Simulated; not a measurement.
## Optical response of GdTe

What colour and refractive index does GdTe have at this level of theory?

Program: an electronic-structure code. Level of theory: DFT, PBE, plane-wave PAW, default files, scalar-relativistic, independent-particle optical response without local fields. Results are calculated unless marked as measured.

## 1. Starting point

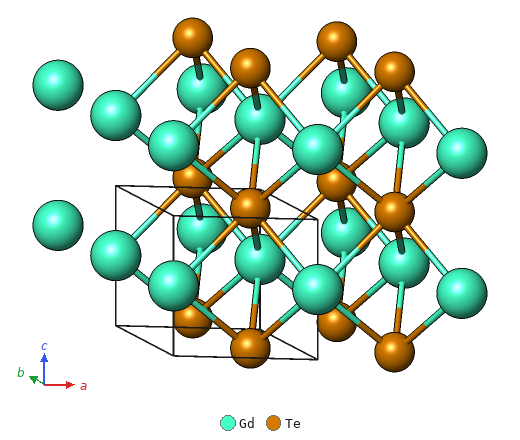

The cell as given, slightly off an axis (gadolinium teal, tellurium orange). 2×2×2 cells are drawn. Bonds to atoms that aren't drawn are left out. Some periodic images of atoms are drawn too.

## 2. Ground state and bands

First the ground state: is it a metal or has it a gap?

This step: DFT, PBE, plane-wave PAW, default files, scalar-relativistic, ground state.

Input file input.yaml:

```yaml
crystal:
  lattice:
    - [4.1415481358, 0.0, 0.0]
    - [-2.0707740679, 3.5866858966, 0.0]
    - [0.0, 0.0, 4.10524389]
  atoms:
    - { symbol: Gd, position: [0.0, 0.0, 0.5], spin: 7.0 }
    - { symbol: Te, position: [0.6666666667, 0.3333333333, 0.0] }
magnetization:
  spin_polarized: true
kpoints:
  mp_grid: { grid: [6, 6, 6] }
  band_path:
    path:
      - [[0.0, 0.0, 0.0], [0.5, 0.0, 0.0], [0.33333333, 0.33333333, 0.0], [0.0, 0.0, 0.0], [0.0, 0.0, 0.5], [0.5, 0.0, 0.5], [0.33333333, 0.33333333, 0.5], [0.0, 0.0, 0.5]]
      - [[0.5, 0.0, 0.5], [0.5, 0.0, 0.0]]
      - [[0.33333333, 0.33333333, 0.0], [0.33333333, 0.33333333, 0.5]]
    npoints: 7
scf:
  occupations: { method: fermi_dirac, width: 0.05 }
  n_extra_bands: 6
hamiltonian:
  xc: pbe
  pseudopotentials: { kind: paw }
output:
  forces: true
  stress: true
  populations: true
  write_bands: true
  write_density: true
  write_potential: true
  elf: true
  volumetric_format: npy
```

Run with:

```
> dft run input.yaml --threads 2 --pin off --max-ram 5120MiB --backend cpu --events-out ev --progress --plain --runs-dir out
```

Numbers of over 12 decimals in the logs are rounded to 6 here.

What it wrote:

```text
Warning: the band count 23 (scf.n_extra_bands) hosts the net moment |M| = 7.0000 μB (N_el = 34) but caps the reachable moment at 2·n_bands − N_el = 12.0000 μB, below the 25 bands that the automatic rule leaves for it — a moment growing past the seed, or the majority channel's smearing tail, pins there with fewer empty majority states than that count leaves; raise or omit scf.n_extra_bands unless the cap is intended
Gd: projections on atomic orbitals take those of the free atom [Kr 4d10] 4f7 5s2 5p6 5d1 6s2, of charge +0.00 (hamiltonian.pseudopotentials.projection_atoms); the dataset's partial waves leave at most 2.5e-4 of an orbital's norm unspanned inside its sphere
scf.n_extra_bands = 6 over 17 filled bands (N_el = 34.0): the run solves 23 bands
Engine: dft, aarch64-unknown-linux-gnu
Pseudopotentials: kind: paw
Pseudopotential: Gd, paw, valence charge 18, recommended cutoff 420 eV (normal), Gd.paw
Pseudopotential: Te, paw, valence charge 16, recommended cutoff 420 eV (normal), Te.paw
Functional definition: PBE
  parameter kappa = 0.804
  parameter beta = 0.066725
  exchange = pbe_x(kappa = kappa, mu = beta*pi^2/3)
  correlation = pbe_c(beta = beta)
Crystal: 2 atoms, lattice volume = 60.981 Å³
Basis set: ecut = 420 eV, 1177 PW (Γ), exchange–correlation on 60×60×60 points (8 copies of the dense FFT grid, shifted against one another)
Bands: 23, of which v1, the nominal top of the filled ones, is band 17 counted from 1 (16 counted from 0)
Symmetry: 12 space group operations
Space group: P-6m2 (ITA 187), of the structure as read, at distance tolerance 3.9e-5 Å
Magnetic group: BNS 187.209 (UNI 1439), of the structure as read, at distance tolerance 3.9e-5 Å
k-points: 28 of 216 (time reversal used)
Non-local potential: Gd, projectors of the file, l = 0: 3, l = 1: 2, l = 2: 2, l = 3: 3
Non-local potential: Te, projectors of the file, l = 0: 2, l = 1: 2, l = 2: 2, l = 3: 2
PAW form: soft (Blöchl's): semilocal exchange-correlation on the pseudo side does not see the compensation charge
PAW one-centre angular grid: Gd, 590 points (default); XC on 64 Gauss nodes
PAW one-centre angular grid: Te, 590 points (default); XC on 64 Gauss nodes
Initial density: superposition of atomic densities (chi_scale 0.1, normalization cell, long waves kept (reshape's long-wave potential 0.00 eV rms))
Starting moments: Σ|m| = 7 μB on 1 of 2 sites
Initial wavefunctions: pseudopotential atomic-orbital guess
Functional: x = pbe(κ = 0.804, μ = 0.219515), c = pbe(β = 0.066725)
SCF iter   1: F=—  HF=-16315.776620 eV  |F-HF|=—  |Δ(HF+E_count)|=         —  Δρ=3.19e-2 (↑3.19e-2 ↓2.12e-2)  dr2=3.40e0  dr2_m=4.13e-2  M=7.101 μB ∫|m|=7.174 μB  β_m=0.30  ethr=3.10e-3  ⟨swp⟩=5.9  Hψ=5423  notcnv=0
Mixer restart at iter 1: flushing history
preconditioner: auto → Kerker (q_TF=auto, 2.475 Å⁻¹)  [metal: Δε(μ)=0.006 eV  Ē_g=5.440 eV  σ=0.050 eV  W_gap=0.03  n_scr=20 (ndim 8)  ℏωp=19.0 eV  f_vac=0.000  D(μ)=8.36/eV (n_scr^D=144)]
spin=Collinear: Kerker preconditioning applied to the charge; magnetization (m = ρ↑ − ρ↓) channel mixes plain (no charge-response kernel on spin).
SCF iter   2: F=—  HF=-16315.185208 eV  |F-HF|=—  |Δ(HF+E_count)|=   5.91e-1  Δρ=1.90e-2 (↑1.90e-2 ↓1.41e-2)  dr2=1.32e0  dr2_m=2.36e-2  M=7.177 μB ∫|m|=7.245 μB  β_m=0.44  ethr=3.10e-3  ⟨swp⟩=3.4  Hψ=2816  notcnv=0
SCF iter   3: F=—  HF=-16314.853491 eV  |F-HF|=—  |Δ(HF+E_count)|=   3.32e-1  Δρ=8.18e-3 (↑8.18e-3 ↓7.40e-3)  dr2=2.16e-1  dr2_m=1.12e-2  M=7.297 μB ∫|m|=7.366 μB  β_m=0.52  ethr=3.10e-3  ⟨swp⟩=2.9  Hψ=2065  notcnv=0
SCF iter   4: F=—  HF=-16314.833818 eV  |F-HF|=—  |Δ(HF+E_count)|=   1.97e-2  Δρ=6.82e-3 (↑2.39e-3 ↓6.82e-3)  dr2=2.32e-2  dr2_m=7.78e-3  M=7.454 μB ∫|m|=7.527 μB  β_m=0.76  ethr=6.34e-4  ⟨swp⟩=3.1  Hψ=2434  notcnv=0
SCF iter   5: F=—  HF=-16314.903551 eV  |F-HF|=—  |Δ(HF+E_count)|=   6.97e-2  Δρ=6.39e-3 (↑1.97e-3 ↓6.39e-3)  dr2=1.68e-2  dr2_m=8.04e-3  M=7.580 μB ∫|m|=7.657 μB  β_m=0.33  ethr=6.81e-5  ⟨swp⟩=2.4  Hψ=2656  notcnv=0
SCF iter   6: F=—  HF=-16314.949314 eV  |F-HF|=—  |Δ(HF+E_count)|=   4.58e-2  Δρ=3.05e-3 (↑1.69e-3 ↓3.05e-3)  dr2=3.99e-3  dr2_m=2.45e-3  M=7.685 μB ∫|m|=7.769 μB  β_m=0.73  ethr=4.93e-5  ⟨swp⟩=2.9  Hψ=2889  notcnv=0
SCF iter   7: F=—  HF=-16314.963587 eV  |F-HF|=—  |Δ(HF+E_count)|=   1.43e-2  Δρ=3.97e-4 (↑2.91e-4 ↓3.97e-4)  dr2=5.01e-4  dr2_m=1.63e-5  M=7.782 μB ∫|m|=7.875 μB  β_m=0.86  ethr=1.17e-5  ⟨swp⟩=2.1  Hψ=2596  notcnv=0
SCF iter   8: F=—  HF=-16314.963535 eV  |F-HF|=—  |Δ(HF+E_count)|=   5.21e-5  Δρ=1.63e-4 (↑1.04e-4 ↓1.63e-4)  dr2=7.67e-5  dr2_m=2.25e-6  M=7.780 μB ∫|m|=7.873 μB  β_m=0.93  ethr=1.47e-6  ⟨swp⟩=2.6  Hψ=2245  notcnv=0
SCF iter   9: F=—  HF=-16314.963538 eV  |F-HF|=—  |Δ(HF+E_count)|=   3.06e-6  Δρ=7.67e-5 (↑3.92e-5 ↓7.67e-5)  dr2=3.27e-6  dr2_m=1.65e-6  M=7.784 μB ∫|m|=7.877 μB  β_m=0.97  ethr=2.26e-7  ⟨swp⟩=2.1  Hψ=2316  notcnv=0
SCF iter  10: F=—  HF=-16314.963549 eV  |F-HF|=—  |Δ(HF+E_count)|=   1.05e-5  Δρ=1.10e-5 (↑7.02e-6 ↓1.10e-5)  dr2=2.89e-7  dr2_m=7.47e-9  M=7.782 μB ∫|m|=7.874 μB  β_m=0.98  ethr=9.62e-9  ⟨swp⟩=2.0  Hψ=2436  notcnv=0
SCF iter  11: F=—  HF=-16314.963549 eV  |F-HF|=—  |Δ(HF+E_count)|=   2.97e-7  Δρ=3.31e-6 (↑3.31e-6 ↓3.09e-6)  dr2=4.15e-8  dr2_m=6.22e-10  M=7.781 μB ∫|m|=7.874 μB  β_m=0.99  ethr=8.51e-10  ⟨swp⟩=2.0  Hψ=2438  notcnv=0
SCF iter  12: F=-16314.963549 eV  HF=-16314.963549 eV  |F-HF|=2.06e-9  |Δ(HF+E_count)|=  7.89e-10  Δρ=1.66e-6 (↑8.84e-7 ↓1.66e-6)  dr2=3.61e-9  dr2_m=5.67e-10  M=7.781 μB ∫|m|=7.874 μB  ethr=1.22e-10  ⟨swp⟩=7.1  Hψ=8837  notcnv=0
SCF 1 converged in 12 iterations: F = -16314.963549 eV  dr2 = 3.61e-9
  greatest PAW one-centre occupation: 0.999 electrons in one spin orbital (limit 2), on the Gd atom at site 0 (counted from 0), in its partial waves of l = 0
NSCF: frozen V_eff on 66 k-points
SCF converged after 12 iterations
Magnetization: 7.7813 μB (20.8906 up, 13.1094 down)
Absolute magnetization: 7.8745 μB (∫|ρ↑−ρ↓|, with the PAW one-centre terms)
Spin contamination: 0.0182 ħ² per cell (⟨S²⟩ above its minimum at these occupations)
Per-site moments (μB) at R_I (Å): [(7.235123, 1.299914), (-0.032404, 1.299914)]
Free energy (F): -16314.963549 eV
Harris-Foulkes:  -16314.963549 eV  (|F-HF|=2.06e-9)
Internal energy: -16314.940412 eV  (E = F + TS)
E sigma→0 (E₀):  -16314.951980 eV
Entropy (-TS):   -0.023137 eV (-11.569 meV/atom)
Fermi energy:    12.141133 eV
--- Per-component energies (eV) ---
  E_band       = -253.552927
  E_kinetic    = 584.450294
  E_local      = -3273.136035  (includes V_loc(G=0)·N_el)
  E_nonlocal   = -19.296517
  E_hartree    = 1649.360640
  E_xc         = -358.518337
  E_vxc        = -358.488681  (∫ρ·V_xc dr)
  E_paw        = -11113.219589  (= ΣΔE_a)
  E_vpaw       = -485.800634  (= ΣTr[D̂ρ^β])
  E_aug_tail   = -0.000178  (compensation charges beyond the density's cutoff)
  E_ewald      = -3784.580689
  E_smearing   = -0.023137  (= −TS)
  E_closure    = 0.000000  (closes the sum)
  Σ components = -16314.963549   (vs F -16314.963549, Δ=0.00e0)
--- Forces (eV/Å), atoms counted from 1 ---
  atom   1  Gd    -0.00000000     0.00000000     0.00000000
  atom   2  Te     0.00000000     0.00000000     0.00000000
  max |Σ_I F_I| component: 2.54e-17 eV/Å
--- Stress (GPa, compression-positive) ---
        0.607018       0.000000       0.000000
       -0.000000       0.607018       0.000000
        0.000000       0.000000       0.435345
  P = ⅓ Tr σ = 0.5498 GPa (5.498 kbar)
--- Band table (eV; the first three rows and the last of 56) ---
  k-point 0 ↑: bands = [... 13 lower, 7.1743, 7.1774, 7.1774, 7.1926, 9.9504, 9.9504, 10.3670, 10.6779, ... 2 higher]
  k-point 1 ↑: bands = [... 13 lower, 7.1573, 7.1901, 7.1901, 7.1927, 8.6473, 10.0842, 10.0842, 12.0869, ... 2 higher]
  k-point 2 ↑: bands = [... 13 lower, 7.1572, 7.1929, 7.2072, 7.2072, 7.3302, 10.3600, 10.3600, 12.8658, ... 2 higher]
  k-point 27 ↓: bands = [... 13 lower, 12.3245, 12.3607, 12.4048, 12.4169, 12.4185, 12.4350, 12.4369, 13.7858, ... 2 higher]
--- Löwdin populations: 2 sites ---
  site symbol       q [e]    m [muB]
     0     Gd     17.8299     7.8012
     1     Te     16.0797    -0.0716
  spilling = 0.002659 (of n_electrons = 34.000000)
```

It took 24 s on 2 threads of Arm Neoverse N1, shared host; peak memory 0.42 GiB; 40 s of CPU time.

Numbers from this step:

| Property | Result |
| --- | --- |
| free energy | -16314.9635 eV |
| Fermi energy | 12.14 eV |
| magnetization | 7.781 μB |
| absolute magnetization | 7.874 μB |
| site moments | 7.235, -0.03240 μB |
| electrons | 34 |
| symmetry operations | 12 |
| pressure | 0.5498 GPa |
| volume | 60.98 Å³ |
| gap on the path | 0 eV |

There are states at the Fermi level within the smearing, so the occupations stay smeared and the carriers get a Drude term. The cell is left with a pressure of 0.5 GPa, as it stands unrelaxed at this level.

Both spins together. Electronic bands along the path, in eV, zero at the Fermi level; # counts the bands kept:

| point | #13 | #14 | #15 | #16 | #17 | #18 | #19 | #20 |
| --- | --- | --- | --- | --- | --- | --- | --- | --- |
| Γ | -1.92 | -1.84 | -1.77 | -1.46 | -0.34 | 0.18 | 0.22 | 0.22 |
| M | -2.52 | -1.99 | -1.90 | -1.08 | -0.05 | 0.22 | 0.26 | 0.28 |
| K | -3.56 | -2.59 | -2.54 | 0.16 | 0.21 | 0.25 | 0.26 | 0.30 |
| Γ | -1.92 | -1.84 | -1.77 | -1.46 | -0.34 | 0.18 | 0.22 | 0.22 |
| A | -1.73 | -1.65 | -1.65 | 0.20 | 0.21 | 0.31 | 0.31 | 0.34 |
| L | -3.89 | -2.94 | -2.75 | -0.49 | 0.20 | 0.23 | 0.26 | 0.29 |
| H | -3.87 | -3.05 | -2.79 | -0.03 | 0.18 | 0.22 | 0.26 | 0.28 |
| A | -1.73 | -1.65 | -1.65 | 0.20 | 0.21 | 0.31 | 0.31 | 0.34 |
| jump to L | -3.89 | -2.94 | -2.75 | -0.49 | 0.20 | 0.23 | 0.26 | 0.29 |
| M | -2.52 | -1.99 | -1.90 | -1.08 | -0.05 | 0.22 | 0.26 | 0.28 |
| jump to K | -3.56 | -2.59 | -2.54 | 0.16 | 0.21 | 0.25 | 0.26 | 0.30 |
| H | -3.87 | -3.05 | -2.79 | -0.03 | 0.18 | 0.22 | 0.26 | 0.28 |

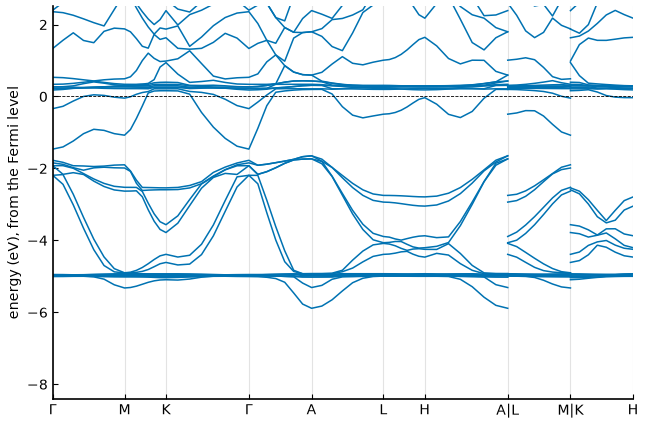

Electronic bands along the path.

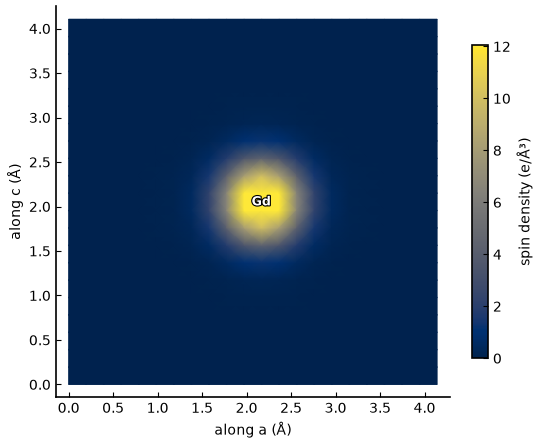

Spin density in the ac plane at fractional y = 0.000, with atoms of Gd within 0.2 Å of it. The map starts off the cell's origin, so that atoms lie inside it.

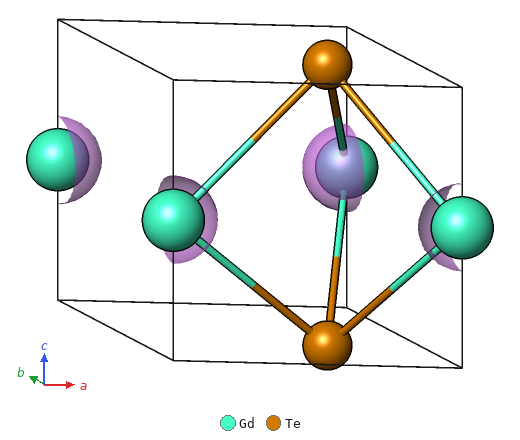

Surface of spin density = 1.8 e/Å³, which holds about 70 % of the integral of its size. Bonds to atoms that aren't drawn are left out.

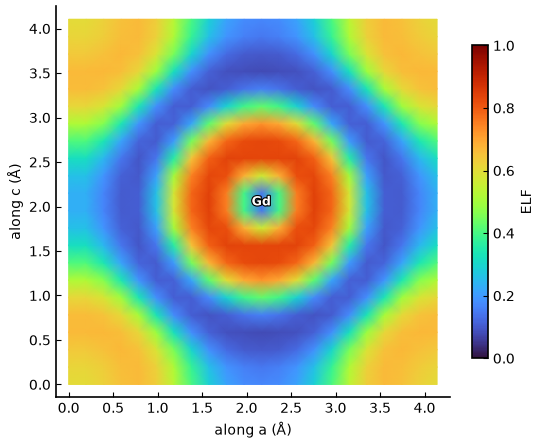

ELF in the ac plane at fractional y = 0.000, with atoms of Gd within 0.2 Å of it. It is the smooth field of the valence electrons, not physical close to the nuclei. The map starts off the cell's origin, so that atoms lie inside it.

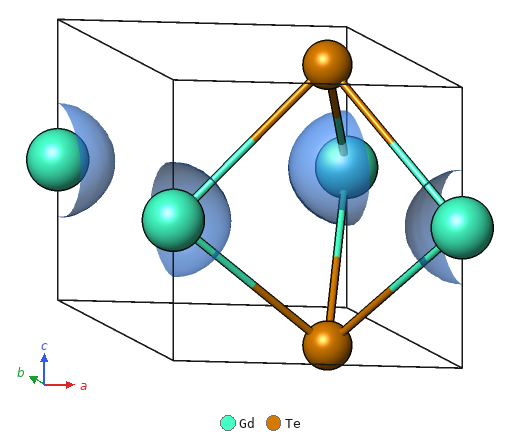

Surface of ELF = 0.76. Bonds to atoms that aren't drawn are left out.

[end of part 1 of 2]

[Logs are printed without paths, hosts, clocks, repeated set-up lines and the standing remarks that a program may print on its own settings, such as how far it seeks lower states.]

[Hosts, paths, dates, database ids (printed as entryN), source tags and the programs' standing remarks are cut or masked in the printed files.]
